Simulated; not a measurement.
# TiHg: response to strain, displacements and fields, part 2 of 4

The task, for TiHg: find the equilibrium cell, tighten the relaxation for response calculations, get the zone-centre modes and get the elastic tensor.

DFT LDA, scalar-relativistic, plane waves, PAW. The steps go on from the part before.

### 3 Relaxing cell and atoms

input.yaml

```yaml
crystal:
  lattice:
    - [3.009, 0.0, 0.0]
    - [0.0, 3.009, 0.0]
    - [0.0, 0.0, 4.041]
  atoms:
    - { symbol: Ti, position: [0.5, 0.5, 0.5] }
    - { symbol: Hg, position: [0.0, 0.0, 0.0] }
basis:
  ecutwfc: 420
kpoints:
  mp_grid: { grid: [14, 14, 10] }
hamiltonian:
  xc: lda
scf:
  occupations: { method: gaussian, width: 0.1 }
output:
  forces: true
  stress: true
  eigenvalues: true
  write_density: true
  write_potential: true
  elf: true
  volumetric_format: npy
relax:
  adjacent_minimum: "off"
  f_tol: 0.005
  max_steps: 80
  cell: { stress_tol: 0.05 }
```

The run is started by

```bash
dft run input.yaml --threads 1 --pin off --max-ram 2560MiB --backend cpu --events-out ev --progress --plain --runs-dir out
```

Standard output:

```text
Warning: RAYON_NUM_THREADS=1 ignored (pool sized by the plan → 1); use --threads N
Engine: dft, aarch64-unknown-linux-gnu
Pseudopotentials: kind: paw
Pseudopotential: Ti, paw, valence charge 12, recommended cutoff 420 eV (normal), Ti.paw
Pseudopotential: Hg, paw, valence charge 20, recommended cutoff 420 eV (normal), Hg.paw
Functional definition: SPW92
  exchange = slater_x
  correlation = pw_c
Crystal: 2 atoms, lattice volume = 36.588 Å³
Basis set: ecut = 420 eV, 709 PW (Γ)
Bands: 20, of which v1, the nominal top of the filled ones, is band 16 counted from 1 (15 counted from 0)
Symmetry: 16 space group operations
Space group: P4/mmm (ITA 123), of the structure as read, at distance tolerance 3.3e-5 Å
k-points: 216 of 1960
Non-local potential: Ti, projectors of the file, l = 0: 3, l = 1: 2, l = 2: 3, l = 3: 1
Non-local potential: Hg, projectors of the file, l = 0: 3, l = 1: 2, l = 2: 2, l = 3: 1
PAW form: soft (Blöchl's): semilocal exchange-correlation on the pseudo side does not see the compensation charge
PAW frozen core: Ti, regenerated for the run's functional, and the local potential with it (the file was generated under x = pbe(κ = 0.804, μ = 0.2195149727645171), c = pbe(β = 0.06672455060314922))
PAW frozen core: Hg, regenerated for the run's functional, and the local potential with it (the file was generated under x = pbe(κ = 0.804, μ = 0.2195149727645171), c = pbe(β = 0.06672455060314922))
PAW one-centre angular grid: Ti, 590 points (default); XC on 64 Gauss nodes
PAW one-centre angular grid: Hg, 590 points (default); XC on 64 Gauss nodes
Initial density: superposition of atomic densities (neutral atoms: chi_scale 0, normalization atom), corrected by the library's trained network
Initial wavefunctions: pseudopotential atomic-orbital guess
Functional: x = slater, c = lda
SCF iter   1: F=—  HF=-15973.054348 eV  |F-HF|=—  |Δ(HF+E_count)|=         —  Δρ=7.32e-3  dr2=1.46e-2  ethr=1.77e-3  ⟨swp⟩=4.1  Hψ=16299  notcnv=0
preconditioner: auto → Kerker (q_TF=auto, 2.668 Å⁻¹)  [metal: Δε(μ)=0.013 eV  Ē_g=7.404 eV  σ=0.100 eV  W_gap=0.07  n_scr=14 (ndim 8)  ℏωp=24.6 eV  f_vac=0.000  D(μ)=2.89/eV (n_scr^D=36)]
SCF iter   2: F=—  HF=-15973.052259 eV  |F-HF|=—  |Δ(HF+E_count)|=   2.09e-3  Δρ=2.60e-3  dr2=1.13e-3  ethr=4.56e-5  ⟨swp⟩=2.0  Hψ=7328  notcnv=0  defer=3
SCF iter   3: F=—  HF=-15973.052089 eV  |F-HF|=—  |Δ(HF+E_count)|=   1.70e-4  Δρ=1.12e-3  dr2=2.74e-4  ethr=3.53e-6  ⟨swp⟩=2.5  Hψ=5485  notcnv=0  defer=3
SCF iter   4: F=—  HF=-15973.052054 eV  |F-HF|=—  |Δ(HF+E_count)|=   3.54e-5  Δρ=2.41e-4  dr2=2.90e-5  ethr=8.56e-7  ⟨swp⟩=1.8  Hψ=4620  notcnv=0  defer=3
SCF iter   5: F=—  HF=-15973.052052 eV  |F-HF|=—  |Δ(HF+E_count)|=   1.74e-6  Δρ=7.26e-5  dr2=2.82e-6  ethr=9.08e-8  ⟨swp⟩=2.0  Hψ=4765  notcnv=0  defer=3
SCF iter   6: F=—  HF=-15973.052051 eV  |F-HF|=—  |Δ(HF+E_count)|=   7.39e-7  Δρ=2.38e-5  dr2=2.93e-7  ethr=8.81e-9  ⟨swp⟩=2.0  Hψ=5493  notcnv=0  defer=3
SCF iter   7: F=-15973.052051 eV  HF=-15973.052051 eV  |F-HF|=2.75e-9  |Δ(HF+E_count)|=   4.88e-8  Δρ=4.98e-6  dr2=7.63e-9  ethr=3.13e-10  ⟨swp⟩=8.1  Hψ=26375  notcnv=0
SCF 1 converged in 7 iterations: F = -15973.052051 eV  dr2 = 7.63e-9
relax step   1: F+E_penalty+E_count = -15973.05205141 eV  Δ(F+E_penalty+E_count) = +0.000e0 eV  max|allowed force component| = 1.887e-28 eV/Å  Δτ_max = 0.0000 Å  P = -6.774 GPa  Ω = 36.588 Å³  (7 SCF iters, dr2 threshold 1.00e-7 eV, accepted)
Crystal: 2 atoms, lattice volume = 32.003 Å³
Basis set: ecut = 420 eV, 633 PW (Γ)
Initial density: handed on by an earlier stage of this run
Initial wavefunctions: those handed on with the density
iter 1 solved again at ethr=1.53e-3 eV; its pass at ethr=3.10e-3 eV (dr2=4.90e-1 eV) is discarded
SCF iter   1: F=—  HF=-15973.118524 eV  |F-HF|=—  |Δ(HF+E_count)|=         —  Δρ=2.56e-2  dr2=4.90e-1  ethr=1.53e-3  ⟨swp⟩=1.0  Hψ=22231  notcnv=0
preconditioner: auto → Kerker (q_TF=auto, 2.728 Å⁻¹)  [metal: Δε(μ)=0.038 eV  Ē_g=7.623 eV  σ=0.100 eV  W_gap=0.21  n_scr=14 (ndim 8)  ℏωp=26.3 eV  f_vac=0.000  D(μ)=1.73/eV (n_scr^D=18)]
SCF iter   2: F=—  HF=-15973.029349 eV  |F-HF|=—  |Δ(HF+E_count)|=   8.92e-2  Δρ=9.63e-3  dr2=7.13e-2  ethr=1.53e-3  ⟨swp⟩=2.0  Hψ=5523  notcnv=0
SCF iter   3: F=—  HF=-15973.012628 eV  |F-HF|=—  |Δ(HF+E_count)|=   1.67e-2  Δρ=4.65e-3  dr2=1.41e-2  ethr=2.23e-4  ⟨swp⟩=2.0  Hψ=6843  notcnv=0  defer=7
SCF iter   4: F=—  HF=-15973.008753 eV  |F-HF|=—  |Δ(HF+E_count)|=   3.88e-3  Δρ=1.41e-3  dr2=8.25e-4  ethr=4.42e-5  ⟨swp⟩=2.2  Hψ=5864  notcnv=0  defer=7
SCF iter   5: F=—  HF=-15973.008464 eV  |F-HF|=—  |Δ(HF+E_count)|=   2.89e-4  Δρ=3.87e-4  dr2=6.94e-5  ethr=2.58e-6  ⟨swp⟩=2.3  Hψ=6530  notcnv=0  defer=7
SCF iter   6: F=—  HF=-15973.008451 eV  |F-HF|=—  |Δ(HF+E_count)|=   1.23e-5  Δρ=1.11e-4  dr2=4.58e-6  ethr=2.17e-7  ⟨swp⟩=2.1  Hψ=5942  notcnv=0  defer=7
SCF iter   7: F=—  HF=-15973.008450 eV  |F-HF|=—  |Δ(HF+E_count)|=   1.22e-6  Δρ=2.56e-5  dr2=3.16e-7  ethr=1.43e-8  ⟨swp⟩=2.0  Hψ=5690  notcnv=0  defer=7
SCF iter   8: F=-15973.008450 eV  HF=-15973.008450 eV  |F-HF|=2.55e-9  |Δ(HF+E_count)|=   5.38e-8  Δρ=4.19e-6  dr2=4.30e-9  ethr=6.25e-10  ⟨swp⟩=7.6  Hψ=23292  notcnv=0
the search or the solves at the SCF's close seem to have found levels that the self-consistency loop had missed (the run counts 1). By its estimate they hold under 1e-12 electrons; where the run keeps them, the occupations were computed again with them
SCF 2 converged in 8 iterations: F = -15973.008450 eV  dr2 = 4.30e-9
relax step   2: F+E_penalty+E_count = -15973.00844992 eV  Δ(F+E_penalty+E_count) = +4.360e-2 eV  max|allowed force component| = 1.528e-30 eV/Å  Δτ_max = 0.0000 Å  P = +12.557 GPa  Ω = 32.003 Å³  energy of the carried Pulay correction = +1.267e-3 eV  (8 SCF iters, dr2 threshold 2.00e-7 eV, rejected (line search))
Crystal: 2 atoms, lattice volume = 34.817 Å³
Basis set: ecut = 420 eV, 657 PW (Γ)
iter 1 solved again at ethr=7.34e-4 eV; its pass at ethr=3.10e-3 eV (dr2=2.35e-1 eV) is discarded
SCF iter   1: F=—  HF=-15973.152288 eV  |F-HF|=—  |Δ(HF+E_count)|=         —  Δρ=1.67e-2  dr2=2.37e-1  ethr=7.34e-4  ⟨swp⟩=1.0  Hψ=21921  notcnv=0
preconditioner: auto → Kerker (q_TF=auto, 2.690 Å⁻¹)  [metal: Δε(μ)=0.007 eV  Ē_g=8.018 eV  σ=0.100 eV  W_gap=0.04  n_scr=14 (ndim 8)  ℏωp=25.2 eV  f_vac=0.000  D(μ)=2.71/eV (n_scr^D=28)]
SCF iter   2: F=—  HF=-15973.109537 eV  |F-HF|=—  |Δ(HF+E_count)|=   4.28e-2  Δρ=6.31e-3  dr2=3.44e-2  ethr=7.34e-4  ⟨swp⟩=2.0  Hψ=5535  notcnv=0
SCF iter   3: F=—  HF=-15973.101253 eV  |F-HF|=—  |Δ(HF+E_count)|=   8.28e-3  Δρ=3.12e-3  dr2=7.29e-3  ethr=1.08e-4  ⟨swp⟩=2.0  Hψ=6835  notcnv=0  defer=3
SCF iter   4: F=—  HF=-15973.099262 eV  |F-HF|=—  |Δ(HF+E_count)|=   1.99e-3  Δρ=9.77e-4  dr2=4.19e-4  ethr=2.28e-5  ⟨swp⟩=2.1  Hψ=5492  notcnv=0  defer=3
SCF iter   5: F=—  HF=-15973.099117 eV  |F-HF|=—  |Δ(HF+E_count)|=   1.45e-4  Δρ=2.64e-4  dr2=3.82e-5  ethr=1.31e-6  ⟨swp⟩=2.4  Hψ=6471  notcnv=0  defer=3
SCF iter   6: F=—  HF=-15973.099104 eV  |F-HF|=—  |Δ(HF+E_count)|=   1.31e-5  Δρ=7.25e-5  dr2=2.21e-6  ethr=1.20e-7  ⟨swp⟩=2.0  Hψ=5329  notcnv=0  defer=3
SCF iter   7: F=—  HF=-15973.099113 eV  |F-HF|=—  |Δ(HF+E_count)|=   8.49e-6  Δρ=2.03e-5  dr2=2.11e-7  ethr=6.92e-9  ⟨swp⟩=2.0  Hψ=5715  notcnv=0  defer=3
SCF iter   8: F=—  HF=-15973.099113 eV  |F-HF|=—  |Δ(HF+E_count)|=   3.89e-8  Δρ=3.67e-6  dr2=3.05e-9  ethr=6.59e-10  ⟨swp⟩=2.2  Hψ=5924  notcnv=0  defer=3
SCF iter   9: F=—  HF=-15973.099113 eV  |F-HF|=—  |Δ(HF+E_count)|=  6.26e-10  Δρ=1.17e-6  dr2=5.06e-10  ethr=9.54e-12  ⟨swp⟩=2.0  Hψ=6712  notcnv=0  defer=3
SCF iter  10: F=-15973.099113 eV  HF=-15973.099113 eV  |F-HF|=2.00e-11  |Δ(HF+E_count)|=  7.46e-11  Δρ=2.43e-7  dr2=1.94e-11  ethr=1.00e-12  ⟨swp⟩=4.1  Hψ=20063  notcnv=0
SCF 3 converged in 10 iterations: F = -15973.099113 eV  dr2 = 1.94e-11
relax step   3: F+E_penalty+E_count = -15973.09911264 eV  Δ(F+E_penalty+E_count) = -4.706e-2 eV  max|allowed force component| = 3.175e-29 eV/Å  Δτ_max = 0.0000 Å  P = -1.050 GPa  Ω = 34.817 Å³  energy of the carried Pulay correction = +4.721e-4 eV  (10 SCF iters, accepted)
Crystal: 2 atoms, lattice volume = 34.485 Å³
iter 1 solved again at ethr=1.05e-5 eV; its pass at ethr=3.10e-3 eV (dr2=3.34e-3 eV) is discarded
SCF iter   1: F=—  HF=-15973.101282 eV  |F-HF|=—  |Δ(HF+E_count)|=         —  Δρ=1.98e-3  dr2=3.30e-3  ethr=1.05e-5  ⟨swp⟩=1.0  Hψ=21400  notcnv=0
preconditioner: auto → Kerker (q_TF=auto, 2.694 Å⁻¹)  [metal: Δε(μ)=0.005 eV  Ē_g=7.656 eV  σ=0.100 eV  W_gap=0.03  n_scr=14 (ndim 8)  ℏωp=25.3 eV  f_vac=0.000  D(μ)=2.46/eV (n_scr^D=28)]
SCF iter   2: F=—  HF=-15973.100717 eV  |F-HF|=—  |Δ(HF+E_count)|=   5.65e-4  Δρ=8.11e-4  dr2=5.83e-4  ethr=1.03e-5  ⟨swp⟩=1.8  Hψ=4617  notcnv=0
SCF iter   3: F=—  HF=-15973.100565 eV  |F-HF|=—  |Δ(HF+E_count)|=   1.51e-4  Δρ=3.77e-4  dr2=1.38e-4  ethr=1.82e-6  ⟨swp⟩=2.2  Hψ=5377  notcnv=0
SCF iter   4: F=—  HF=-15973.100529 eV  |F-HF|=—  |Δ(HF+E_count)|=   3.65e-5  Δρ=1.39e-4  dr2=8.71e-6  ethr=4.30e-7  ⟨swp⟩=2.0  Hψ=5241  notcnv=0
SCF iter   5: F=—  HF=-15973.100526 eV  |F-HF|=—  |Δ(HF+E_count)|=   3.08e-6  Δρ=3.86e-5  dr2=6.35e-7  ethr=2.72e-8  ⟨swp⟩=2.7  Hψ=6760  notcnv=0
SCF iter   6: F=-15973.100526 eV  HF=-15973.100526 eV  |F-HF|=3.23e-8  |Δ(HF+E_count)|=   1.31e-7  Δρ=1.24e-5  dr2=5.18e-8  ethr=6.25e-10  ⟨swp⟩=8.6  Hψ=27315  notcnv=0
SCF 4 converged in 6 iterations: F = -15973.100526 eV  dr2 = 5.18e-8
relax step   4: F+E_penalty+E_count = -15973.10052571 eV  Δ(F+E_penalty+E_count) = -1.413e-3 eV  max|allowed force component| = 4.536e-30 eV/Å  Δτ_max = 0.0000 Å  P = +0.207 GPa  Ω = 34.485 Å³  energy of the carried Pulay correction = +5.646e-4 eV  (6 SCF iters, dr2 threshold 2.00e-7 eV, accepted)
Crystal: 2 atoms, lattice volume = 34.530 Å³
iter 1 solved again at ethr=1.50e-7 eV; its pass at ethr=3.10e-3 eV (dr2=4.80e-5 eV) is discarded
SCF iter   1: F=—  HF=-15973.100587 eV  |F-HF|=—  |Δ(HF+E_count)|=         —  Δρ=2.73e-4  dr2=4.50e-5  ethr=1.50e-7  ⟨swp⟩=2.0  Hψ=20977  notcnv=0
preconditioner: auto → Kerker (q_TF=auto, 2.694 Å⁻¹)  [metal: Δε(μ)=0.006 eV  Ē_g=7.695 eV  σ=0.100 eV  W_gap=0.03  n_scr=14 (ndim 8)  ℏωp=25.3 eV  f_vac=0.000  D(μ)=2.50/eV (n_scr^D=28)]
SCF iter   2: F=—  HF=-15973.100577 eV  |F-HF|=—  |Δ(HF+E_count)|=   9.32e-6  Δρ=1.08e-4  dr2=4.67e-6  ethr=1.41e-7  ⟨swp⟩=2.4  Hψ=5741  notcnv=0
SCF iter   3: F=—  HF=-15973.100576 eV  |F-HF|=—  |Δ(HF+E_count)|=   1.40e-6  Δρ=5.01e-5  dr2=9.88e-7  ethr=1.46e-8  ⟨swp⟩=2.7  Hψ=6845  notcnv=0
SCF iter   4: F=-15973.100576 eV  HF=-15973.100576 eV  |F-HF|=3.29e-8  |Δ(HF+E_count)|=   2.46e-7  Δρ=1.56e-5  dr2=5.85e-8  ethr=6.25e-10  ⟨swp⟩=5.9  Hψ=25691  notcnv=0
SCF 5 converged in 4 iterations: F = -15973.100576 eV  dr2 = 5.85e-8
relax step   5: F+E_penalty+E_count = -15973.10057577 eV  Δ(F+E_penalty+E_count) = -5.006e-5 eV  max|allowed force component| = 2.367e-30 eV/Å  Δτ_max = 0.0000 Å  P = +0.019 GPa  Ω = 34.530 Å³  energy of the carried Pulay correction = +5.528e-4 eV  (4 SCF iters, dr2 threshold 2.00e-7 eV, accepted)
Initial wavefunctions: pseudopotential atomic-orbital guess (no wavefunctions were taken with the density)
iter 1 solved again at ethr=4.85e-9 eV; its pass at ethr=3.10e-3 eV (dr2=1.55e-6 eV) is discarded
SCF iter   1: F=—  HF=-15973.100081 eV  |F-HF|=—  |Δ(HF+E_count)|=         —  Δρ=1.10e-4  dr2=6.65e-7  ethr=4.85e-9  ⟨swp⟩=3.1  Hψ=28785  notcnv=0
preconditioner: auto → Kerker (q_TF=auto, 2.694 Å⁻¹)  [metal: Δε(μ)=0.006 eV  Ē_g=7.690 eV  σ=0.100 eV  W_gap=0.03  n_scr=14 (ndim 8)  ℏωp=25.3 eV  f_vac=0.000  D(μ)=2.50/eV (n_scr^D=28)]
SCF iter   2: F=—  HF=-15973.100081 eV  |F-HF|=—  |Δ(HF+E_count)|=   3.50e-8  Δρ=5.92e-5  dr2=2.69e-7  ethr=2.08e-9  ⟨swp⟩=2.0  Hψ=7757  notcnv=0
SCF iter   3: F=—  HF=-15973.100081 eV  |F-HF|=—  |Δ(HF+E_count)|=   2.23e-8  Δρ=1.01e-5  dr2=2.38e-8  ethr=8.42e-10  ⟨swp⟩=2.7  Hψ=7057  notcnv=0
SCF iter   4: F=—  HF=-15973.100081 eV  |F-HF|=—  |Δ(HF+E_count)|=   5.24e-9  Δρ=2.02e-6  dr2=5.49e-10  ethr=7.45e-11  ⟨swp⟩=2.0  Hψ=6851  notcnv=0
SCF iter   5: F=—  HF=-15973.100081 eV  |F-HF|=—  |Δ(HF+E_count)|=  2.62e-10  Δρ=7.41e-7  dr2=2.74e-10  ethr=1.71e-12  ⟨swp⟩=2.0  Hψ=4795  notcnv=0
SCF iter   6: F=-15973.100081 eV  HF=-15973.100081 eV  |F-HF|=3.64e-12  |Δ(HF+E_count)|=  4.18e-11  Δρ=1.70e-7  dr2=1.03e-11  ethr=1.00e-12  ⟨swp⟩=4.1  Hψ=18726  notcnv=0
SCF 6 converged in 6 iterations: F = -15973.100081 eV  dr2 = 1.03e-11
relax step   6: F+E_penalty+E_count = -15973.10008081 eV  Δ(F+E_penalty+E_count) = +4.950e-4 eV  max|allowed force component| = 2.169e-30 eV/Å  Δτ_max = 0.0000 Å  P = +0.014 GPa  Ω = 34.530 Å³  stress off target by 4.08e-2 GPa  SCF on the basis re-selected at this cell (its energy is not comparable with the rows above)  (6 SCF iters)
basis re-selected at this cell: Δ(F+E_penalty+E_count) = +4.950e-4 eV, ΔP = -0.005 GPa vs the last step (what re-selecting the basis moved, of the pressure what is left beyond the Pulay correction that the steps carried, after the strain that the cell walked since its last selection, with what the two solves' SCF thresholds leave and, on support functions, any second-order correction that the steps lacked; it is no measure of the basis error at this ecutwfc). The dense FFT grid was sized anew with the basis: this SCF ran on 20×20×27 points, the steps before it on 24×24×30, so part of this shift can come from that change (see relax.cell in the input reference). This SCF's stress stands 4.08e-2 GPa from its target on what of the cell is left free (relax.cell.stress_tol is 5.00e-2 GPa) and its largest allowed force component is 2.17e-30 eV/Å (relax.f_tol is 5.00e-3 eV/Å): within both
SCF converged after 6 iterations
Free energy (F): -15973.100081 eV
Harris-Foulkes:  -15973.100081 eV  (|F-HF|=3.64e-12)
Internal energy: -15973.087589 eV  (E = F + TS)
E sigma→0 (E₀):  -15973.093835 eV
Entropy (-TS):   -0.012492 eV (-6.246 meV/atom)
Fermi energy:    17.445848 eV
--- Per-component energies (eV) ---
  E_band       = -459.764138
  E_kinetic    = 879.056723
  E_local      = -3021.167507  (includes V_loc(G=0)·N_el)
  E_nonlocal   = 89.539396
  E_hartree    = 1297.927022
  E_xc         = -318.376227
  E_vxc        = -387.254356  (∫ρ·V_xc dr)
  E_paw        = -10652.063738  (= ΣΔE_a)
  E_vpaw       = -615.793389  (= ΣTr[D̂ρ^β])
  E_aug_tail   = 0.000962  (compensation charges beyond the density's cutoff)
  E_ewald      = -4248.906263
  E_core_change = 0.902043  (= ΣΔE_core)
  E_smearing   = -0.012492  (= −TS)
  E_closure    = -0.000000  (closes the sum)
  Σ components = -15973.100081   (vs F -15973.100081, Δ=0.00e0)
--- Forces (eV/Å), atoms counted from 1 ---
  atom   1  Ti     0.00000000    -0.00000000     0.00000000
  atom   2  Hg    -0.00000000    -0.00000000     0.00000000
  max |Σ_I F_I| component: 2.76e-30 eV/Å
--- Stress (GPa, compression-positive) ---
       -0.000072      -0.000000       0.000000
       -0.000000      -0.000072       0.000000
        0.000000       0.000000       0.040782
  P = ⅓ Tr σ = 0.0135 GPa (0.135 kbar)
--- Band table (eV; the first three rows and the last of 216) ---
  k-point 0: bands = ["-98.3055", "-46.5723", "-46.5467", "-46.5467", "-38.9108", "-15.6336", "-15.2302", "-15.2302", "7.5828", "8.5080", "9.1132", "10.3355", "10.3355", "10.9011", "16.9167", "17.0864", "18.4648", "19.5806", "19.5806", "20.1598"]
  k-point 1: bands = ["-98.3055", "-46.5724", "-46.5467", "-46.5467", "-38.9106", "-15.6359", "-15.2303", "-15.2303", "7.6529", "8.5149", "9.1822", "10.3416", "10.3416", "10.9028", "16.6801", "16.8864", "18.3623", "19.4902", "19.4902", "20.1528"]
  k-point 2: bands = ["-98.3055", "-46.5727", "-46.5467", "-46.5467", "-38.9101", "-15.6419", "-15.2305", "-15.2305", "7.8348", "8.5333", "9.4039", "10.3577", "10.3577", "10.9073", "15.6354", "16.8080", "18.2292", "19.2697", "19.2697", "20.1346"]
  k-point 215: bands = ["-98.3017", "-46.6069", "-46.6069", "-46.5620", "-38.8319", "-15.5720", "-15.5350", "-15.5350", "8.7108", "9.3760", "9.3760", "10.6325", "11.7175", "15.1809", "15.6254", "15.6254", "19.0811", "19.0968", "20.9917", "23.3790"]
--- Relaxed structure (5 steps of the walk, 4 accepted, 1 SCFs on fresh bases) ---
  F+E_penalty+E_count = -15973.10008081 eV   max|allowed force component| = 2.169e-30 eV/Å   (the final SCF, on the basis selected at the relaxed cell)
  cell:  # Å, volume = 34.5302 Å³
    - [2.928654674370043, 2.793004148213877e-33, -3.0548013616807596e-34]
    - [2.094753111160408e-33, 2.928654674370043, -4.3640689815841825e-34]
    - [-5.2746744354284735e-34, -5.860818462805479e-34, 4.0258925462959585]
  atoms:
    - { symbol: Ti, position: [0.5, 0.5, 0.5] }
    - { symbol: Hg, position: [-1.2201076625085306e-34, -4.000352991831248e-35, -1.1914934078119498e-35] }
```

Wall time 1.7 min (1 thread of Arm Neoverse N1, shared host); peak memory 0.48 GiB.

The steps of the relaxation:

| step | E - E(step 1) (eV/cell) | largest force component (eV/Å) | pressure (GPa) | volume (Å³) |
| --- | --- | --- | --- | --- |
| 1 | 0.0000 | 0.0000 | -6.77 | 36.59 |
| 2 | 0.0436 | 0.0000 | 12.56 | 32.00 |
| 3 | -0.0471 | 0.0000 | -1.05 | 34.82 |
| 4 | -0.0485 | 0.0000 | 0.21 | 34.49 |
| 5 | -0.0485 | 0.0000 | 0.02 | 34.53 |
| 6 | -0.0480 | 0.0000 | 0.01 | 34.53 |

Step 1 is the start. Step 6 repeats the geometry before it on a plane-wave basis chosen anew for that cell, so its energy need not be comparable with the rows above. Step 2 was tried and not accepted.

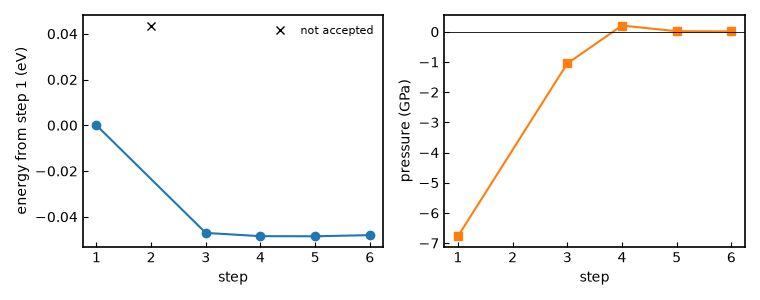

Energy and pressure along the relaxation.

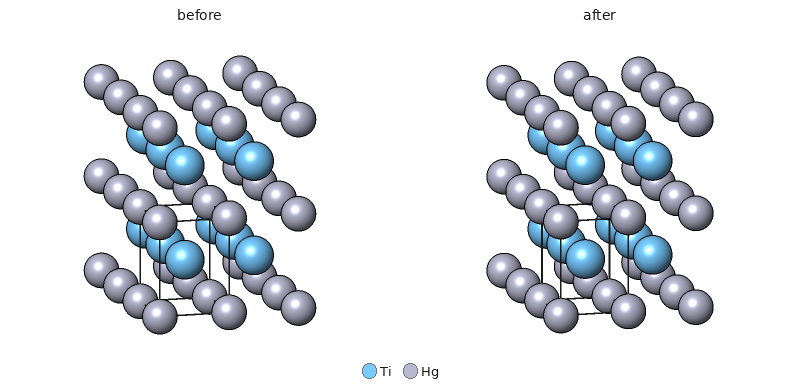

The structure before (left) and after (right) the relaxation, drawn at the same scale.

|  | before | after | change |
| --- | --- | --- | --- |
| a (Å) | 3.009 | 2.929 | -2.7 % |
| b (Å) | 3.009 | 2.929 | -2.7 % |
| c (Å) | 4.041 | 4.026 | -0.4 % |
| volume (Å³/atom) | 18.29 | 17.27 | -5.6 % |
| shortest distance (Å) | 2.934 | 2.888 | -1.6 % |
| space group (0.01 Å) | P4/mmm | P4/mmm | same |

The run keeps the 16 symmetry operations of the start, so it could not have lowered the symmetry.

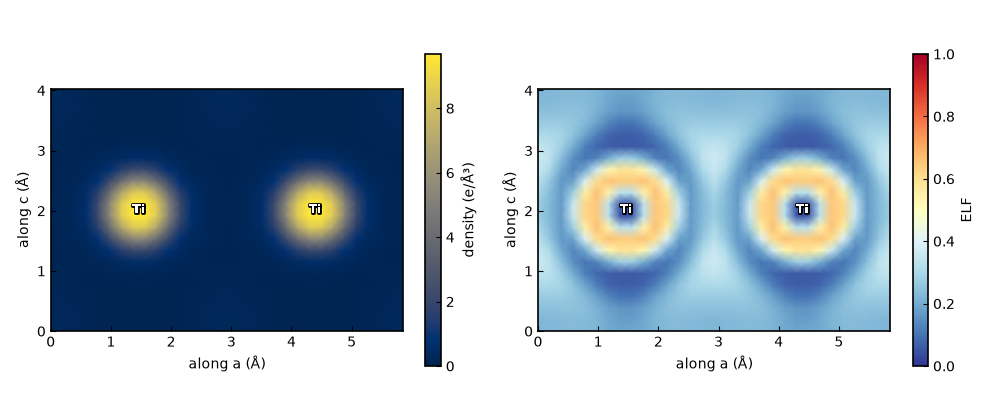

Density (left) and ELF (right) in a lattice plane of the grid's cell (edges 2.93 and 4.03 Å, at 0.500 of the third edge), which holds Ti. Only atoms in the plane are labelled. Both are smooth fields of the valence electrons: close to the nuclei they are not physical.

(Continued in part 3 of 4.)
